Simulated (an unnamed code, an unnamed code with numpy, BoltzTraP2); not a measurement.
# Ga2O3: band edges, effective masses and transport, part 3 of 4

How do electrons and holes move in Ga2O3? Find the band edges, their curvature and the transport coefficients against doping.

unnamed code; DFT PBEsol, scalar-relativistic, plane waves, PAW.

So far, gap on the ground-state mesh (eV): step 2 (a first look on a coarse mesh) 2.34; step 3 (relaxing the atoms, k-mesh 10×10×6, smearing width 0.02 eV) 2.31.

### 6. Locating the extrema

input.yaml

```yaml
crystal:
  lattice:
    - [6.107, -1.51855, 0.0]
    - [6.107, 1.51855, 0.0]
    - [-1.385989, 0.0, 5.630009]
  atoms:
    - { symbol: Ga, position: [0.0910826323, 0.0910826323, 0.795580309] }
    - { symbol: Ga, position: [0.9089173677, 0.9089173677, 0.204419691] }
    - { symbol: Ga, position: [0.6588755172, 0.6588755172, 0.3142034553] }
    - { symbol: Ga, position: [0.3411244828, 0.3411244828, 0.6857965447] }
    - { symbol: O, position: [0.1666836196, 0.1666836196, 0.1096435699] }
    - { symbol: O, position: [0.8333163804, 0.8333163804, 0.8903564301] }
    - { symbol: O, position: [0.1728286643, 0.1728286643, 0.5616547945] }
    - { symbol: O, position: [0.8271713357, 0.8271713357, 0.4383452055] }
    - { symbol: O, position: [0.4962133323, 0.4962133323, 0.2550998777] }
    - { symbol: O, position: [0.5037866677, 0.5037866677, 0.7449001223] }
kpoints:
  mp_grid: { grid: [10, 10, 6] }
hamiltonian:
  xc: pbesol
scf:
  occupations: { method: gaussian, width: 0.01 }
  n_extra_bands: 16
output:
  eigenvalues: true
  eigenstates:
    kpoints:
      - [0.450628885, -0.442222616, -0.513797663]
      - [0.47322728, -0.419624221, -0.518926388]
      - [0.445009629, -0.436603361, -0.513797663]
      - [0.450628885, -0.442222616, -0.49296433]
      - [0.462634949, -0.422269724, -0.51742422]
      - [0.470581777, -0.430216551, -0.51742422]
      - [0.466608363, -0.426243138, -0.502692828]
      - [0.466608363, -0.426243138, -0.532155611]
      - [0.446655471, -0.438249203, -0.499066272]
      - [0.446655471, -0.438249203, -0.528529054]
      - [0.42803049, -0.464821011, -0.508668937]
      - [0.45624814, -0.447841871, -0.513797663]
      - [0.450628885, -0.442222616, -0.534630996]
      - [0.43862282, -0.462175508, -0.510171106]
      - [0.430675993, -0.454228681, -0.510171106]
      - [0.434649406, -0.458202094, -0.524902498]
      - [0.434649406, -0.458202094, -0.495439715]
      - [0.454602298, -0.44619603, -0.528529054]
      - [0.454602298, -0.44619603, -0.499066272]
checkpoint:
  read: start.run
  write: ck
  compress: false
  write_wavefunctions: false
  write_every: 100000
```

The run is started by

```
$ dft run input.yaml --threads 4 --pin off --max-ram 16384MiB --backend cpu --events-out ev --progress --plain --runs-dir out
```

Numbers of over 12 decimals in the logs are rounded to 6 here.

The log of the run:

```text
[...]
Crystal: 10 atoms, lattice volume = 104.423 Å³
Basis set: ecut = 420 eV, 2037 PW (Γ), FFT grids on a1−a2, a2, a3
Bands: 60, of which v1, the nominal top of the filled ones, is band 44 counted from 1 (43 counted from 0)
Symmetry: 4 space group operations
[...]
k-points: 172 of 600
[...]
--- Band table (eV; the first three rows and the last of 172) ---
  k-point 0: bands = [... 40 lower, 7.4120, 7.6011, 7.8001, 8.0724, 10.4037, 13.6896, 14.7058, 14.7804, ... 12 higher]
  k-point 1: bands = [... 40 lower, 7.4299, 7.4835, 7.7400, 7.8467, 10.8932, 13.8211, 14.6320, 14.8451, ... 12 higher]
  k-point 2: bands = [... 40 lower, 7.4359, 7.4881, 7.5685, 7.8030, 11.8503, 13.6772, 14.5990, 15.0270, ... 12 higher]
  k-point 171: bands = [... 40 lower, 7.4290, 7.4945, 7.5089, 8.0809, 13.2123, 13.3135, 14.2715, 14.5573, ... 12 higher]
[key lines of the parts left out:]
SCF converged after 6 iterations
Free energy (F): -18341.820251 eV
Fermi energy:    9.250450 eV
```

It took 15 s on 4 threads of Arm Neoverse V1, shared host; peak memory 0.97 GiB.

### 7. Effective masses

Central differences along 13 directions give the curvature at each extremum. Two step lengths are used, which the caption names.

input.yaml, the sections that differ from step 6:

```yaml
output:
  eigenvalues: true
  eigenstates:
    kpoints:
      - [0.0, 0.0, 0.0]
      - [0.007775674, 0.007775674, -0.001764696]
      - [-0.001933478, 0.001933478, 0.0]
      - [0.0, 0.0, 0.00716835]
      - [0.004131056, 0.006865407, -0.001247829]
      - [0.006865407, 0.004131056, -0.001247829]
      - [0.005498232, 0.005498232, 0.00382096]
      - [0.005498232, 0.005498232, -0.006316617]
      [... 151 more points cut here ...]
# crystal, kpoints, hamiltonian, scf, checkpoint: as in step 6
```

The log of the run:

```text
[...]
Crystal: 10 atoms, lattice volume = 104.423 Å³
Basis set: ecut = 420 eV, 2037 PW (Γ), FFT grids on a1−a2, a2, a3
Bands: 60, of which v1, the nominal top of the filled ones, is band 44 counted from 1 (43 counted from 0)
Symmetry: 4 space group operations
[...]
k-points: 172 of 600
[...]
SCF iter   6: F=-18341.820251 eV  HF=-18341.820251 eV  |F-HF|=0.00e0  |Δ(HF+E_count)|=    0.00e0  Δρ=8.60e-9  dr2=7.36e-14  ethr=1.00e-12  ⟨swp⟩=1.0  Hψ=21328  notcnv=0
SCF 1 converged in 6 iterations: F = -18341.820251 eV  dr2 = 7.36e-14
[...]
SCF converged after 6 iterations
Free energy (F): -18341.820251 eV
[...]
Internal energy: -18341.820251 eV  (E = F + TS)
E sigma→0 (E₀):  -18341.820251 eV
Fermi energy:    9.250450 eV
[...]
--- Band table (eV; the first three rows and the last of 172) ---
  k-point 0: bands = [... 40 lower, 7.4120, 7.6011, 7.8001, 8.0724, 10.4037, 13.6896, 14.7058, 14.7804, ... 12 higher]
  k-point 1: bands = [... 40 lower, 7.4299, 7.4835, 7.7400, 7.8467, 10.8932, 13.8211, 14.6320, 14.8451, ... 12 higher]
  k-point 2: bands = [... 40 lower, 7.4359, 7.4881, 7.5685, 7.8030, 11.8503, 13.6772, 14.5990, 15.0270, ... 12 higher]
  k-point 171: bands = [... 40 lower, 7.4290, 7.4945, 7.5089, 8.0809, 13.2123, 13.3135, 14.2715, 14.5573, ... 12 higher]
```

It took 23 s on 4 threads; peak memory 0.96 GiB; 92 s of CPU time.

Numbers from this step:

```
gap                             : 2.303 eV
least direct gap at the extrema : 2.331 eV
```

Principal masses from central differences at 0.008 and 0.03 1/Å; none where several bands meet, where no mass tensor could be fitted or where the gap at the point is too small for a parabola. Band extrema:

| band | point | k1 | k2 | k3 | valleys in the zone | degeneracy | E - E_VBM (eV) | direct gap there (eV) | m1 (m_e) | m2 (m_e) | m3 (m_e) | DOS mass of one valley (m_e) | conductivity mass (m_e) | non-parabolicity (1/eV) |
| --- | --- | --- | --- | --- | --- | --- | --- | --- | --- | --- | --- | --- | --- | --- |
| conduction | Γ | 0 | 0 | 0 | 1 | 1 | 2.303 | 2.331 | 0.224 | 0.233 | 0.245 | 0.234 | 0.233 | - |
| valence | (-0.55,-0.45,0.5) | 0.4492 | -0.4477 | 0.4989 | 2 | 1 | 0 | 5.418 | 2.96 | 3.12 | 4.24 | 3.4 | 3.36 | - |
| valence | Γ | 0 | 0 | 0 | 1 | 1 | -0.0283 | 2.331 | - | - | - | - | - | - |

Cartesian directions of the cell. Directional masses, by row:

| band | point | branch from the edge | offset from the edge (eV) | m along 100 (m_e) | m along 010 (m_e) | m along 001 (m_e) | m along 110 (m_e) | m along 101 (m_e) | m along 011 (m_e) | m along 111 (m_e) |
| --- | --- | --- | --- | --- | --- | --- | --- | --- | --- | --- |
| conduction | Γ | 1 | 0 | 0.232 | 0.245 | 0.225 | 0.238 | 0.231 | 0.234 | 0.236 |
| valence | (-0.55,-0.45,0.5) | 1 | 0 | 2.94 | 3.11 | 4.24 | 3.03 | 3.65 | 3.51 | 3.47 |
| valence | Γ | 1 | 0 | 1.85 | - | 0.306 | 3.64 | 1.18 | 0.663 | 1.8 |

The refined gap is 2.303 eV, 4 meV under the value on the ground-state mesh, which misses an extremum.

### 8. Transport from the interpolated bands

Boltzmann transport with one relaxation time: doping only moves the chemical potential, and τ drops out of the Seebeck and Hall coefficients.

This step: DFT PBEsol, scalar-relativistic, plane waves, PAW (unnamed code with numpy post-processing).

Numbers from this step:

```
hole density-of-states mass at 300 K     : 7.44 m_e, all valleys
electron density-of-states mass at 300 K : 0.241 m_e, all valleys; rough where light
gap used                                 : 2.303 eV
```

Rigid bands, constant relaxation time; rows that the mesh does not resolve are left out. Transport, by row, the first 40 of 42 rows:

| T (K) | doping (cm^-3, + holes) | mu - E_VBM (eV) | S x (uV/K) | S y (uV/K) | S z (uV/K) | sigma/tau x (1/(Ω m s)) | sigma/tau y (1/(Ω m s)) | sigma/tau z (1/(Ω m s)) | kappa_e/tau x (W/(m K s)) | kappa_e/tau y (W/(m K s)) | kappa_e/tau z (W/(m K s)) | S² sigma/tau x (W/(m K² s)) | S² sigma/tau y (W/(m K² s)) | S² sigma/tau z (W/(m K² s)) | R_H, B along z (cm³/C) | Lorenz number (1e-8 V²/K²) | conductivity mass (m_e) | minority/majority carriers | mean S with tau ~ 1/DOS (uV/K) |
| --- | --- | --- | --- | --- | --- | --- | --- | --- | --- | --- | --- | --- | --- | --- | --- | --- | --- | --- | --- |
| 300 | -1.00e21 | 3.407 | -9.8 | -10.1 | -9.8 | 6.38e19 | 6.59e19 | 6.43e19 | 4.66e14 | 4.72e14 | 4.70e14 | 6.18e9 | 6.75e9 | 6.15e9 | -0.00619 | 2.42 | 0.436 | 3.00e-58 | -0.8 |
| 300 | -3.00e20 | 2.879 | -18.1 | -19.1 | -19.4 | 2.51e19 | 2.56e19 | 2.64e19 | 1.83e14 | 1.76e14 | 1.97e14 | 8.28e9 | 9.32e9 | 9.97e9 | -0.0206 | 2.4 | 0.329 | 7.40e-49 | -6.6 |
| 300 | -1.00e20 | 2.601 | -35.2 | -36.2 | -33.7 | 9.82e18 | 9.37e18 | 1.03e19 | 6.99e13 | 6.91e13 | 7.33e13 | 1.21e10 | 1.23e10 | 1.16e10 | -0.0627 | 2.4 | 0.287 | 1.00e-43 | -18.7 |
| 300 | -3.00e19 | 2.44 | -74.1 | -74.6 | -75.4 | 3.22e18 | 3.10e18 | 3.29e18 | 2.16e13 | 2.08e13 | 2.25e13 | 1.77e10 | 1.72e10 | 1.87e10 | -0.208 | 2.25 | 0.264 | 1.70e-40 | -48 |
| 300 | 1.00e17 | 0.2206 | 951.8 | 940.5 | 974.9 | 8.96e14 | 4.67e14 | 1.29e15 | 4.22e9 | 2.30e9 | 5.72e9 | 8.11e8 | 4.13e8 | 1.23e9 | 67.3 | 1.54 | 3.18 | 3.10e-34 | 899.4 |
| 300 | 1.00e18 | 0.1611 | 753.4 | 742.1 | 776.5 | 8.96e15 | 4.67e15 | 1.29e16 | 4.22e10 | 2.30e10 | 5.72e10 | 5.08e9 | 2.57e9 | 7.80e9 | 6.73 | 1.54 | 3.18 | 3.10e-36 | 701 |
| 300 | 3.00e18 | 0.1327 | 658.7 | 647.5 | 681.8 | 2.69e16 | 1.40e16 | 3.88e16 | 1.27e11 | 6.90e10 | 1.72e11 | 1.17e10 | 5.87e9 | 1.80e10 | 2.24 | 1.54 | 3.18 | 3.40e-37 | 606.4 |
| 300 | 1.00e19 | 0.1015 | 555.1 | 543.9 | 578 | 8.95e16 | 4.66e16 | 1.29e17 | 4.22e11 | 2.30e11 | 5.72e11 | 2.76e10 | 1.38e10 | 4.32e10 | 0.673 | 1.54 | 3.18 | 3.10e-38 | 502.9 |
| 300 | 3.00e19 | 0.0728 | 460.8 | 449.9 | 483.4 | 2.68e17 | 1.39e17 | 3.89e17 | 1.27e12 | 6.88e11 | 1.72e12 | 5.69e10 | 2.82e10 | 9.09e10 | 0.224 | 1.54 | 3.18 | 3.40e-39 | 408.9 |
| 300 | 1.00e20 | 0.0407 | 358.2 | 348.1 | 379.7 | 8.89e17 | 4.58e17 | 1.30e18 | 4.20e12 | 2.27e12 | 5.74e12 | 1.14e11 | 5.56e10 | 1.88e11 | 0.0675 | 1.54 | 3.19 | 2.90e-40 | 307.6 |
| 300 | 3.00e20 | 0.0096 | 266.7 | 258.7 | 285.3 | 2.63e18 | 1.33e18 | 3.94e18 | 1.25e13 | 6.62e12 | 1.74e13 | 1.87e11 | 8.89e10 | 3.21e11 | 0.0227 | 1.54 | 3.21 | 2.90e-41 | 219.1 |
| 300 | 1.00e21 | -0.0301 | 172.8 | 169.1 | 183.8 | 8.26e18 | 4.03e18 | 1.31e19 | 4.01e13 | 2.03e13 | 5.89e13 | 2.46e11 | 1.15e11 | 4.44e11 | 0.00702 | 1.56 | 3.33 | 1.90e-42 | 132.9 |
| 600 | -3.00e20 | 2.873 | -36 | -37.5 | -35.8 | 2.50e19 | 2.49e19 | 2.65e19 | 3.56e14 | 3.55e14 | 3.75e14 | 3.25e10 | 3.51e10 | 3.40e10 | -0.0208 | 2.37 | 0.332 | 4.20e-24 | -14.5 |
| 600 | -1.00e20 | 2.593 | -69.5 | -70.6 | -70.6 | 9.68e18 | 9.37e18 | 1.01e19 | 1.30e14 | 1.27e14 | 1.36e14 | 4.67e10 | 4.67e10 | 5.05e10 | -0.0625 | 2.25 | 0.29 | 2.90e-21 | -40.2 |
| 600 | -3.00e19 | 2.423 | -133.2 | -133.4 | -134.7 | 3.14e18 | 3.02e18 | 3.24e18 | 3.85e13 | 3.73e13 | 3.99e13 | 5.57e10 | 5.38e10 | 5.87e10 | -0.208 | 2.05 | 0.27 | 2.50e-19 | -93.9 |
| 600 | -1.00e19 | 2.33 | -211.5 | -211.6 | -212.9 | 1.08e18 | 1.04e18 | 1.10e18 | 1.24e13 | 1.20e13 | 1.29e13 | 4.82e10 | 4.65e10 | 5.01e10 | -0.626 | 1.93 | 0.262 | 4.60e-18 | -166.5 |
| 600 | -3.00e18 | 2.254 | -308.7 | -308.8 | -310 | 3.28e17 | 3.16e17 | 3.35e17 | 3.66e12 | 3.54e12 | 3.79e12 | 3.12e10 | 3.01e10 | 3.22e10 | -2.09 | 1.87 | 0.259 | 6.70e-17 | -260.6 |
| 600 | -1.00e18 | 2.193 | -401.4 | -401.5 | -402.6 | 1.10e17 | 1.06e17 | 1.12e17 | 1.21e12 | 1.17e12 | 1.26e12 | 1.77e10 | 1.70e10 | 1.82e10 | -6.26 | 1.85 | 0.258 | 6.50e-16 | -352.3 |
| 600 | -1.00e17 | 2.072 | -598.9 | -599 | -600.2 | 1.10e16 | 1.06e16 | 1.12e16 | 1.21e11 | 1.17e11 | 1.25e11 | 3.94e9 | 3.79e9 | 4.04e9 | -62.6 | 1.85 | 0.258 | 6.70e-14 | -549.3 |
| 600 | 1.00e17 | 0.5041 | 1023 | 1026 | 1030 | 6.85e14 | 3.36e14 | 1.09e15 | 4.41e9 | 2.67e9 | 6.69e9 | 7.17e8 | 3.54e8 | 1.16e9 | 79.4 | 1.08 | 4 | 6.80e-14 | 1013 |
| 600 | 1.00e18 | 0.385 | 824.6 | 827.2 | 831.1 | 6.85e15 | 3.36e15 | 1.09e16 | 4.41e10 | 2.67e10 | 6.69e10 | 4.66e9 | 2.30e9 | 7.55e9 | 7.94 | 1.08 | 4 | 6.80e-16 | 815 |
| 600 | 3.00e18 | 0.3282 | 730 | 732.6 | 736.4 | 2.05e16 | 1.01e16 | 3.28e16 | 1.32e11 | 8.01e10 | 2.01e11 | 1.09e10 | 5.41e9 | 1.78e10 | 2.65 | 1.08 | 4 | 7.50e-17 | 720.3 |
| 600 | 1.00e19 | 0.2659 | 626.2 | 628.9 | 632.6 | 6.84e16 | 3.36e16 | 1.09e17 | 4.40e11 | 2.67e11 | 6.69e11 | 2.68e10 | 1.33e10 | 4.38e10 | 0.794 | 1.09 | 4 | 6.80e-18 | 616.7 |
| 600 | 3.00e19 | 0.2089 | 531.6 | 534.3 | 538 | 2.05e17 | 1.01e17 | 3.28e17 | 1.32e12 | 8.01e11 | 2.01e12 | 5.80e10 | 2.87e10 | 9.49e10 | 0.265 | 1.09 | 4 | 7.50e-19 | 522.3 |
| 600 | 1.00e20 | 0.1461 | 428 | 430.9 | 434.2 | 6.81e17 | 3.34e17 | 1.09e18 | 4.39e12 | 2.66e12 | 6.69e12 | 1.25e11 | 6.20e10 | 2.06e11 | 0.0796 | 1.09 | 4.02 | 6.60e-20 | 419.4 |
| 600 | 3.00e20 | 0.0875 | 333.8 | 337.2 | 339.4 | 2.02e18 | 9.89e17 | 3.25e18 | 1.31e13 | 7.95e12 | 2.01e13 | 2.25e11 | 1.12e11 | 3.74e11 | 0.0267 | 1.09 | 4.05 | 7.10e-21 | 327.2 |
| 600 | 1.00e21 | 0.019 | 231.4 | 236.3 | 235.4 | 6.50e18 | 3.16e18 | 1.06e19 | 4.29e13 | 2.62e13 | 6.68e13 | 3.48e11 | 1.76e11 | 5.85e11 | 0.00815 | 1.12 | 4.18 | 5.70e-22 | 231.4 |
| 900 | -3.00e20 | 2.865 | -54 | -55.9 | -53.3 | 2.47e19 | 2.47e19 | 2.61e19 | 5.13e14 | 5.12e14 | 5.35e14 | 7.21e10 | 7.72e10 | 7.43e10 | -0.0209 | 2.3 | 0.336 | 9.30e-16 | -23.2 |
| 900 | -1.00e20 | 2.579 | -100.1 | -101.9 | -101.4 | 9.48e18 | 9.21e18 | 9.93e18 | 1.81e14 | 1.78e14 | 1.89e14 | 9.50e10 | 9.56e10 | 1.02e11 | -0.0627 | 2.12 | 0.295 | 1.10e-13 | -62 |
| 900 | -3.00e19 | 2.394 | -177 | -178 | -178.7 | 3.04e18 | 2.94e18 | 3.15e18 | 5.33e13 | 5.22e13 | 5.55e13 | 9.54e10 | 9.31e10 | 1.01e11 | -0.209 | 1.96 | 0.278 | 4.00e-12 | -131.4 |
| 900 | -1.00e19 | 2.279 | -262 | -262.7 | -263.7 | 1.04e18 | 1.00e18 | 1.07e18 | 1.75e13 | 1.71e13 | 1.82e13 | 7.13e10 | 6.92e10 | 7.46e10 | -0.627 | 1.88 | 0.272 | 5.30e-11 | -212.8 |
| 900 | -3.00e18 | 2.175 | -362.1 | -362.7 | -363.8 | 3.14e17 | 3.03e17 | 3.24e17 | 5.20e12 | 5.08e12 | 5.41e12 | 4.12e10 | 3.99e10 | 4.29e10 | -2.09 | 1.85 | 0.269 | 6.80e-10 | -311.3 |
| 900 | -1.00e18 | 2.087 | -455.6 | -456.3 | -457.4 | 1.05e17 | 1.01e17 | 1.08e17 | 1.73e12 | 1.69e12 | 1.80e12 | 2.18e10 | 2.11e10 | 2.26e10 | -6.27 | 1.84 | 0.269 | 6.40e-9 | -404.4 |
| 900 | -1.00e17 | 1.907 | -653.6 | -654.2 | -655.3 | 1.05e16 | 1.02e16 | 1.08e16 | 1.72e11 | 1.68e11 | 1.80e11 | 4.50e9 | 4.34e9 | 4.65e9 | -62.7 | 1.84 | 0.268 | 6.50e-7 | -602.1 |
| 900 | 1.00e17 | 0.8017 | 1051 | 1067 | 1053 | 5.73e14 | 2.90e14 | 9.32e14 | 5.03e9 | 3.73e9 | 7.53e9 | 6.33e8 | 3.30e8 | 1.03e9 | 83.5 | 1.01 | 4.71 | 6.50e-7 | 1054 |
| 900 | 1.00e18 | 0.6231 | 852.8 | 868.2 | 854.8 | 5.73e15 | 2.90e15 | 9.32e15 | 4.97e10 | 3.68e10 | 7.48e10 | 4.17e9 | 2.19e9 | 6.81e9 | 8.36 | 0.998 | 4.71 | 6.50e-9 | 860.6 |
| 900 | 3.00e18 | 0.5379 | 758.1 | 773.6 | 760.1 | 1.72e16 | 8.71e15 | 2.80e16 | 1.49e11 | 1.10e11 | 2.24e11 | 9.88e9 | 5.21e9 | 1.61e10 | 2.79 | 0.998 | 4.71 | 7.20e-10 | 766 |
| 900 | 1.00e19 | 0.4445 | 654.4 | 669.8 | 656.3 | 5.73e16 | 2.90e16 | 9.32e16 | 4.97e11 | 3.68e11 | 7.48e11 | 2.45e10 | 1.30e10 | 4.01e10 | 0.836 | 0.999 | 4.71 | 6.50e-11 | 662.2 |
| 900 | 3.00e19 | 0.3591 | 559.7 | 575.2 | 561.6 | 1.72e17 | 8.71e16 | 2.79e17 | 1.49e12 | 1.10e12 | 2.24e12 | 5.38e10 | 2.88e10 | 8.81e10 | 0.279 | 1 | 4.71 | 7.20e-12 | 567.7 |
| 900 | 1.00e20 | 0.2651 | 455.9 | 471.6 | 457.8 | 5.71e17 | 2.90e17 | 9.29e17 | 4.98e12 | 3.68e12 | 7.49e12 | 1.19e11 | 6.44e10 | 1.95e11 | 0.0837 | 1 | 4.73 | 6.40e-13 | 464.2 |

Mean of the diagonal. Seebeck coefficient against p-type doping:

| p-type doping (cm^-3) | 300 K (μV/K) | 600 K (μV/K) | 900 K (μV/K) |
| --- | --- | --- | --- |
| 1.0e17 | 956 | 1026 | 1057 |
| 1.0e18 | 757 | 828 | 859 |
| 3.0e18 | 663 | 733 | 764 |
| 1.0e19 | 559 | 629 | 660 |
| 3.0e19 | 465 | 535 | 566 |
| 1.0e20 | 362 | 431 | 462 |
| 3.0e20 | 270 | 337 | 367 |
| 1.0e21 | 175 | 234 | 263 |

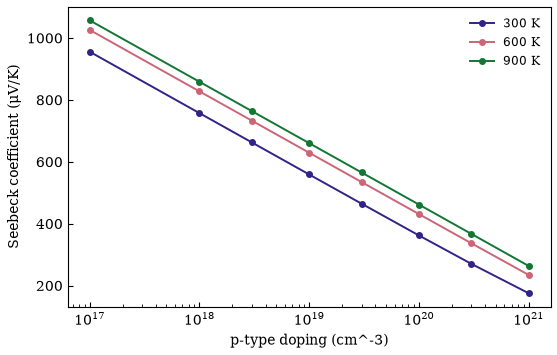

Seebeck coefficient against p-type doping.

The density of states has structure finer than the step of the table below, so its rows give means over 0.25 eV, whole bins alone (the curve runs from -1.5 to 3.8 eV). Peaks (eV: height): -1.400: 8.67, -0.920: 10.9, -0.740: 13.0, -0.540: 11.4, -0.100: 11.0.

The density of states by energy, zero at the valence-band maximum; means over each step:

| energy (eV) | density of states (states/eV/cell) |
| --- | --- |
| -1.25 | 7.72 |
| -1.00 | 9.63 |
| -0.75 | 10.5 |
| -0.50 | 8.19 |
| -0.25 | 4.20 |
| 0.00 | 2.63 |
| 0.25 | 0 |
| 0.50 | 0 |
| 0.75 | 0 |
| 1.00 | 0 |
| 1.25 | 0 |
| 1.50 | 0 |
| 1.75 | 0 |
| 2.00 | 0 |
| 2.25 | 0.00460 |
| 2.50 | 0.0423 |
| 2.75 | 0.0764 |
| 3.00 | 0.113 |
| 3.25 | 0.157 |
| 3.50 | 0.209 |

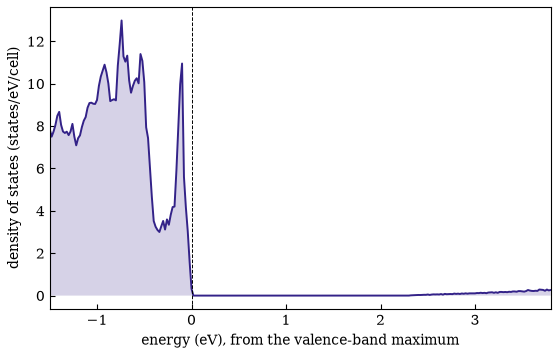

Density of states against energy.

Settings: bands on 12×12×8 points, 1744 star functions (5 a point), sums on 81×81×42; no shift of the gap.

The thermal density-of-states mass of electrons, 0.24 mₑ, agrees with 0.23 mₑ from the curvature and the valley count.

(Continued in part 4 of 4.)

[Launcher and loader lines and one remark on files are left out of these logs.]

[Logs are printed without paths, hosts, clocks, repeated set-up lines and the standing remarks that a program may print on its own settings, such as how far it seeks lower states.]

[Hosts, paths, dates, database ids (printed as entryN), source tags and the programs' standing remarks are cut or masked in the printed files.]
